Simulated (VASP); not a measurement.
# Run report: WS$_{2}$, single-point calculation (part 1 of 2)

The run: single-point calculation of WS$_{2}$ (slab, 6 atoms in the cell). Method and program: Kohn-Sham DFT of a periodic cell, LDA, VASP PAW LDA potentials, recommended, no spin polarisation (VASP 6.6.1).

The structure derives from an entry of the Crystallography Open Database. It belongs to a series of runs on one base structure; here: scf = ALGO=Fast IMIX=4 AMIX=0.4 BMIX=1.0 MAXMIX=-45 NELMDL=-5 EDIFF=1e-06 NELM=60 empty=24; the (0 0 1) slab of WS2, cut from the database cell, not relaxed.

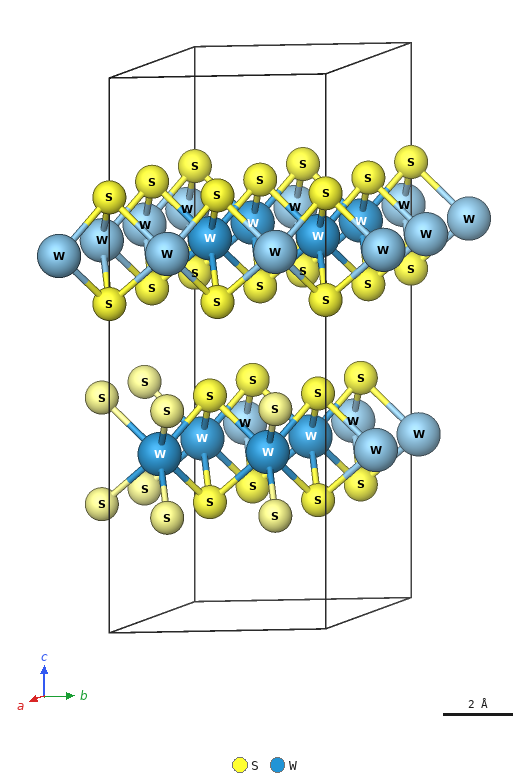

Fig. 1: The structure as given in the input (ball-and-stick view of the 2 × 2 repeat of the cell, with the vacuum cut short, seen slightly off an axis; neighbours outside the cell are drawn fainter). Near neighbours in the crystal (not all of them lie inside the picture): S has 3 W at 2.39 to 2.42 Å; W has 6 S at 2.39 to 2.42 Å.

## INCAR
```
ALGO = Fast
AMIX = 0.4
BMIX = 1.0
DIPOL = 0.5 0.5 0.500
EDIFF = 1E-6
ENCUT = 520
IDIPOL = 3
IMIX = 4
ISIF = 2
ISMEAR = 0
LASPH = True
LCHARG = False
LDIPOL = True
LREAL = False
LWAVE = False
MAXMIX = -45
NBANDS = 50
NELM = 60
NELMDL = -5
PREC = Accurate
SIGMA = 0.05
```

## KPOINTS
```
k-points
0
Gamma
  6 6 1
```

## POSCAR
```
WS2
1.0
    3.1580007685      0.0000000000      0.0000000000
   -1.5790003843      2.7349088908      0.0000000000
    0.0000000000      0.0000000000     24.2936853070
S W
4 2
Direct
    0.3333333333      0.6666666667      0.3087222011
    0.3333333333      0.6666666667      0.4375768918
    0.0000000000      0.0000000000      0.5624231082
    0.0000000000      0.0000000000      0.6912777989
    0.6666666667      0.3333333333      0.3739233342
    0.3333333333      0.6666666667      0.6276242413
```

Machine: 1 thread of Intel Xeon (Sapphire Rapids), 256 GiB of memory available, shared host.

Launched with:
```bash
cat potpaw_LDA.64/S/POTCAR potpaw_LDA.64/W_sv/POTCAR > POTCAR
mpirun -np 1 vasp_std > vasp.out
```

## OSZICAR
```
N       E                     dE             d eps       ncg     rms          rms(c)
DAV:   1     0.463244030236E+03    0.46324E+03   -0.26754E+04   780   0.926E+02
DAV:   2    -0.234532310523E+02   -0.48670E+03   -0.46283E+03   826   0.272E+02
DAV:   3    -0.542699543065E+02   -0.30817E+02   -0.30275E+02   868   0.672E+01
DAV:   4    -0.550761550578E+02   -0.80620E+00   -0.80486E+00   872   0.117E+01
DAV:   5    -0.551013389412E+02   -0.25184E-01   -0.25180E-01   904   0.211E+00    0.387E+01
RMM:   6    -0.527790267642E+02    0.23223E+01   -0.45946E+00   884   0.753E+00    0.166E+01
RMM:   7    -0.524733759699E+02    0.30565E+00   -0.84924E-01   890   0.268E+00    0.632E+00
RMM:   8    -0.523844900193E+02    0.88886E-01   -0.41254E-01   937   0.228E+00    0.146E+00
RMM:   9    -0.523687496613E+02    0.15740E-01   -0.52114E-02   972   0.990E-01    0.275E-01
RMM:  10    -0.523687852606E+02   -0.35599E-04   -0.11303E-02  1024   0.439E-01    0.302E-01
RMM:  11    -0.523690472484E+02   -0.26199E-03   -0.27731E-03  1074   0.209E-01    0.195E-01
RMM:  12    -0.523692977304E+02   -0.25048E-03   -0.63751E-04   925   0.101E-01    0.293E-01
RMM:  13    -0.523692329073E+02    0.64823E-04   -0.11359E-04   962   0.447E-02    0.235E-02
RMM:  14    -0.523693198242E+02   -0.86917E-04   -0.47254E-05   992   0.254E-02    0.149E-02
RMM:  15    -0.523694566981E+02   -0.13687E-03   -0.29772E-05   920   0.159E-02    0.237E-02
RMM:  16    -0.523694904444E+02   -0.33746E-04   -0.62381E-06   878   0.766E-03    0.117E-02
RMM:  17    -0.523695304720E+02   -0.40028E-04   -0.44662E-06   830   0.517E-03    0.929E-03
RMM:  18    -0.523695402417E+02   -0.97697E-05   -0.75773E-07   756   0.260E-03    0.542E-03
RMM:  19    -0.523695649698E+02   -0.24728E-04   -0.12788E-06   781   0.272E-03    0.317E-03
RMM:  20    -0.523695746292E+02   -0.96594E-05   -0.20670E-07   704   0.121E-03    0.170E-03
RMM:  21    -0.523695858151E+02   -0.11186E-04   -0.24634E-07   734   0.115E-03    0.517E-04
RMM:  22    -0.523695884013E+02   -0.25863E-05   -0.27496E-08   517   0.580E-04    0.415E-04
RMM:  23    -0.523695905390E+02   -0.21376E-05   -0.45932E-08   530   0.594E-04    0.235E-04
RMM:  24    -0.523695908457E+02   -0.30677E-06   -0.79459E-09   465   0.474E-04
   1 F= -.52369591E+02 E0= -.52369591E+02  d E =-.752895E-15
```

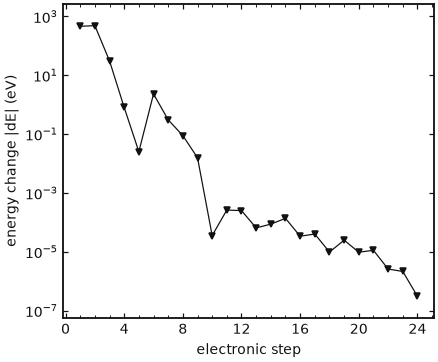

Fig. 2: Convergence of the self-consistent field: energy change |dE| against the electronic step. It takes 24 electronic steps. The density is held fixed in the first few steps, and dE rises again when its update begins.

## Parts of OUTCAR
```
AMIX = 0.4
   EDIFF = 1E-6
   ENCUT = 520
   IMIX = 4
   ISIF = 2
   ISMEAR = 0
   LASPH = True
   LREAL = False
   NELM = 60
   NELMDL = -5
   PREC = Accurate

 Found      7 irreducible k-points:

 Following reciprocal coordinates:
            Coordinates               Weight
  0.000000  0.000000  0.000000      1.000000
  0.166667  0.000000  0.000000      6.000000
  0.333333 -0.000000  0.000000      6.000000
  0.500000 -0.000000  0.000000      3.000000
  0.166667  0.166667  0.000000      6.000000
  0.333333  0.166667  0.000000     12.000000
   k-points           NKPTS =      7   k-points in BZ     NKDIM =      7   number of bands    NBANDS=     50
   number of dos      NEDOS =    301   number of ions     NIONS =      6
   total plane-waves  NPLWV = 110592
   dimension x,y,z NGX =    24 NGY =   24 NGZ =  192
   dimension x,y,z NGXF=    48 NGYF=   48 NGZF=  384
   ions per type =               4   2
   NGX,Y,Z   is equivalent  to a cutoff of  12.63, 12.63, 13.14 a.u.
   NGXF,Y,Z  is equivalent  to a cutoff of  25.27, 25.27, 26.28 a.u.
 SYSTEM =  unknown system
   PREC   = accura    normal or accurate (medium, high low for compatibility)
   ISTART =      0    job   : 0-new  1-cont  2-samecut
   ICHARG =      2    charge: 1-file 2-atom 10-const
   ISPIN  =      1    spin polarized calculation?
   LNONCOLLINEAR =      F non collinear calculations
   LSORBIT =      F    spin-orbit coupling
   LASPH  =      T    aspherical Exc in radial PAW
   ENCUT  =  520.0 eV  38.22 Ry    6.18 a.u.   5.87  5.87 45.17*2*pi/ulx,y,z
   NELM   =     60;   NELMIN=  2; NELMDL= -5     # of ELM steps
   EDIFF  = 0.1E-05   stopping-criterion for ELM
   LREAL  =      F    real-space projection
   EDIFFG = 0.1E-04   stopping-criterion for IOM
   NSW    =      0    number of steps for IOM
   IBRION =     -1    ionic relax: 0-MD 1-quasi-New 2-CG
   NFREE  =      0    steps in history (QN), initial steepest desc. (CG)
   ISIF   =      2    stress and relaxation
   ISYM   =      2    0-nonsym 1-usesym 2-fastsym
   POTIM  = 0.5000    time-step for ionic-motion
   TEBEG  =    0.0;   TEEND  =   0.0 temperature during run
   PSTRESS=    0.0 pullay stress
   NELECT =      52.0000    total number of electrons
   NUPDOWN=      -1.0000    fix difference up-down
   EMIN   =  10.00;   EMAX   =-10.00  energy-range for DOS
   EFERMI =   0.00;   METHOD = LEGACY
   ISMEAR =     0;   SIGMA  =   0.05  broadening in eV -4-tet -1-fermi 0-gaus
   EFERMI_NEDOS =   21; number of points for ismear=-14 and -15
   IALGO  =     68    algorithm
   IMIX   =      4    mixing-type and parameters
     AMIX     =   0.40;   BMIX     =  1.00
     AMIX_MAG =   1.60;   BMIX_MAG =  1.00
  volume/ion in A,a.u.               =      34.97       235.99
  Fermi-wavevector in a.u.,A,eV,Ry     =   1.028316  1.943235 14.387251  1.057433
  Thomas-Fermi vector in A             =   2.162306
   LORBIT       =      0    0 simple, 1 ext, 2 COOP (PROOUT), +10 PAW based schemes
   GGA     = CA    functional components
   LHFCALC =     F    Hartree Fock is set to
   AEXX    =    0.0000 exact exchange contribution
   IVDW    =     0    specifies the selected vdW correction
   LEPSILON=     F    determine dielectric tensor
   LRPA    =     F    only Hartree local field effects (RPA)
 non-spin polarized calculation
 RMM-DIIS sequential band-by-band and
 Gauss-broadening in eV      SIGMA  =   0.05
  energy-cutoff  :      520.00
  volume of cell :      209.82
 maximum number of plane-waves:      5660
 NGX is ok and might be reduce to    24
   NGX = 11   NGY = 11   NGZ = 91

 dipolmoment           0.000000      0.000000      0.003855 electrons x Angstroem

 number of electron      51.9999993 magnetization

 dipolmoment           0.000000      0.000000     -0.000625 electrons x Angstroem

 Free energy of the ion-electron system (eV)
  ---------------------------------------------------
  ext. energy  EPLUGINS =         0.00000000
  ---------------------------------------------------
  free energy    TOTEN  =       -52.36959085 eV

  energy without entropy =      -52.36959085  energy(sigma->0) =      -52.36959085

 E-fermi :   1.1513     XC(G=0):  -6.1136     alpha+bet : -6.6888

 val. band max:        0.8883108115   @ k =   0.0000   0.0000   0.0000
 cond. band min:       2.2811977240   @ k =   0.1667   0.1667   0.0000
 fundamental gap:      1.3928869126
 Fermi energy:         1.1513269239

 k-point     1 :       0.0000    0.0000    0.0000
  band No.  band energies     occupation
      1     -73.0686      2.00000
      2     -73.0363      2.00000
      3     -37.6024      2.00000
      4     -37.5701      2.00000
      5     -37.4098      2.00000
      6     -37.4098      2.00000
      7     -37.3776      2.00000
      8     -37.3776      2.00000
      9     -14.3767      2.00000
     10     -14.2536      2.00000
     11     -12.7408      2.00000
     12     -12.5168      2.00000
     13      -6.2656      2.00000
     14      -5.7254      2.00000
     15      -2.4193      2.00000
     16      -2.4193      2.00000
     17      -2.3875      2.00000
     18      -2.3875      2.00000
     19      -2.2400      2.00000
     20      -1.1480      2.00000
     21      -1.1480      2.00000
     22      -1.1404      2.00000
     23      -1.1108      2.00000
     24      -1.1108      2.00000
     25       0.1585      2.00000
     26       0.8883      2.00000
     27       3.3394      0.00000
     28       3.3394      0.00000
     29       3.4153      0.00000
     30       3.4153      0.00000
     31       3.5697      0.00000
     32       3.5697      0.00000
     33       3.6509      0.00000
     34       3.6509      0.00000
     35       5.6418      0.00000
     36       5.7521      0.00000
     37       6.1235      0.00000
     38       6.2767      0.00000

 k-point     2 :       0.1667    0.0000    0.0000
  band No.  band energies     occupation
      1     -73.0637      2.00000
      2     -73.0314      2.00000
      3     -37.5853      2.00000
      4     -37.5530      2.00000
      5     -37.5043      2.00000
      6     -37.4720      2.00000
      7     -37.4318      2.00000
      8     -37.3995      2.00000
      9     -13.9179      2.00000
     10     -13.7957      2.00000
     11     -12.5599      2.00000
     12     -12.3627      2.00000
     13      -5.7493      2.00000
     14      -5.2166      2.00000
     15      -3.4163      2.00000
     16      -3.3802      2.00000
     17      -3.0011      2.00000
     18      -2.5294      2.00000
     19      -1.9978      2.00000
     20      -1.9704      2.00000
     21      -1.7439      2.00000
     22      -1.6996      2.00000
     23      -1.1122      2.00000
     24      -0.6810      2.00000
     25      -0.0298      2.00000
     26       0.2568      2.00000
     27       2.7121      0.00000
     28       3.0257      0.00000
     29       3.1715      0.00000
     30       3.2861      0.00000
     31       3.2892      0.00000
     32       3.4948      0.00000
     33       4.0899      0.00000
     34       4.1758      0.00000
     35       6.4512      0.00000
     36       6.5485      0.00000
     37       7.3792      0.00000
     38       7.7282      0.00000
```

The LDA single point behind this (6 atoms in its input) needed 2.1 min of wall time on one MPI rank of Intel Xeon Platinum 8488C (Sapphire Rapids). The machine was shared, so the time is rough.
